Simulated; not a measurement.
# C2H4CuNS: single-point calculation

The run: single-point calculation of C2H4CuNS. Method and program: RKS PBE0-D4/def2-SVP.

The geometry comes from this level: PBE0-D4/def2-SVP.

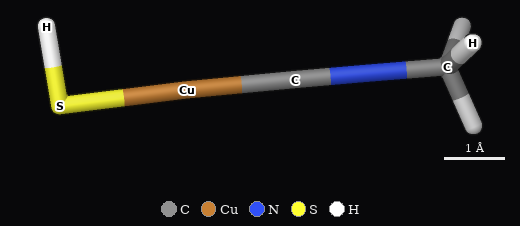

**Figure 1.** The structure (stick view, seen on its broad side). Sticks mark near contacts. Bond lengths as drawn: Cu–S 2.15 Å, C–Cu 1.84 Å, C–H 1.10 Å, C–N 1.17 to 1.41 Å and H–S 1.35 Å.

Results in brief

| quantity | value |
| --- | --- |
| outcome | converged |
| total energy | −59078.9184 eV |
| mean-field energy | −59078.7687 eV |
| dispersion energy | −0.1497 eV |
| SCF solution under orbital rotations | stable |
| HOMO | −5.22 eV |
| LUMO | −0.91 eV |
| hardware | 2 threads of AMD EPYC, 15 GiB of memory available, shared host |
| wall time | 0.9 s (CPU time 1.7 s) |
| peak memory | 0.26 GiB |

Input
```yaml
crystal:
  periodic: [false, false, false]
  atoms:
    - {symbol: C, position_ang: [0.110359, 0.051910, -0.294417]}
    - {symbol: C, position_ang: [0.125032, 0.058909, 2.277302]}
    - {symbol: Cu, position_ang: [0.117756, 0.055714, -2.131982]}
    - {symbol: N, position_ang: [0.113975, 0.053049, 0.871888]}
    - {symbol: S, position_ang: [0.182984, 0.086841, -4.282307]}
    - {symbol: H, position_ang: [1.038101, 0.551987, 2.641277]}
    - {symbol: H, position_ang: [0.099585, -0.972496, 2.658162]}
    - {symbol: H, position_ang: [-0.751319, 0.603455, 2.658019]}
    - {symbol: H, position_ang: [-1.036473, -0.489361, -4.397954]}
basis:
  gaussian: {orbitals: def2-SVP, initial_orbitals: start.molden}
hamiltonian: {xc: pbe0, dispersion: d4}
scf: {omitted_lower_state_checks: [starts]}
output: {orbitals: {seedname: orbitals}}
```

Command:
```bash
dft run in.yaml --threads 2 --pin off --events-out ev --progress --plain --max-ram 4352MiB
```

Output
```
Functional definition: PBE0
  name "PBE0"
  cite "Adamo & Barone, J. Chem. Phys. 110, 6158 (1999) doi:10.1063/1.478522"
  cite "Perdew, Burke & Ernzerhof, Phys. Rev. Lett. 77, 3865 (1996) doi:10.1103/PhysRevLett.77.3865"
  parent pbe
  parameter a = 0.25
  parameter kappa = 0.804
  parameter beta = 0.06672455060314922
  exchange = (1 - a)*pbe_x(kappa = kappa, mu = beta*pi^2/3) + a*exact_x
  correlation = pbe_c(beta = beta)
these checks for a lower state are left out or cut short: starts
1150 factors; integrals over basis functions are off by at most 1.3e-3 eV
mean field evaluation 1: about -59078.2662 eV, gradient 1.2e1 eV
mean field evaluation 2: about -59078.5125 eV, gradient 3.5e-1 eV
mean field evaluation 4: about -59078.7686 eV, gradient 2.2e-3 eV
mean field -59078.76863023 eV, -2171.1047021332 hartree, gradient 3.4e-5 eV, S^2 0.000000; 0 other end points of the search recorded, 0 dependent functions left out
reference -59078.76867051 eV, -2171.1047036134 hartree; 34, 34 occupied and 77, 77 virtual orbitals, 1150 factors
Total energy: -59078.91838609 eV, -2171.1102055597 hartree
Checks for a lower state left out: starts
```

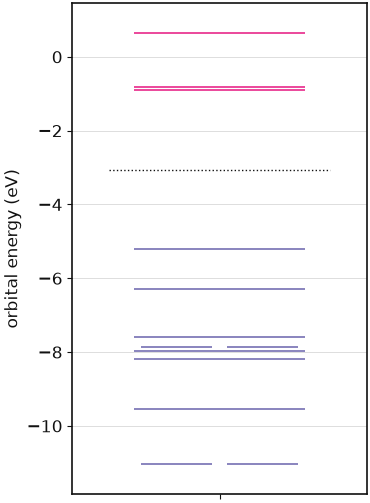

**Figure 2.** Orbital energies near the frontier; the dotted line parts filled from empty levels, and levels within 0.02 eV of each other stand side by side. Highest filled −5.22 eV, lowest empty −0.91 eV, 4.31 eV apart.
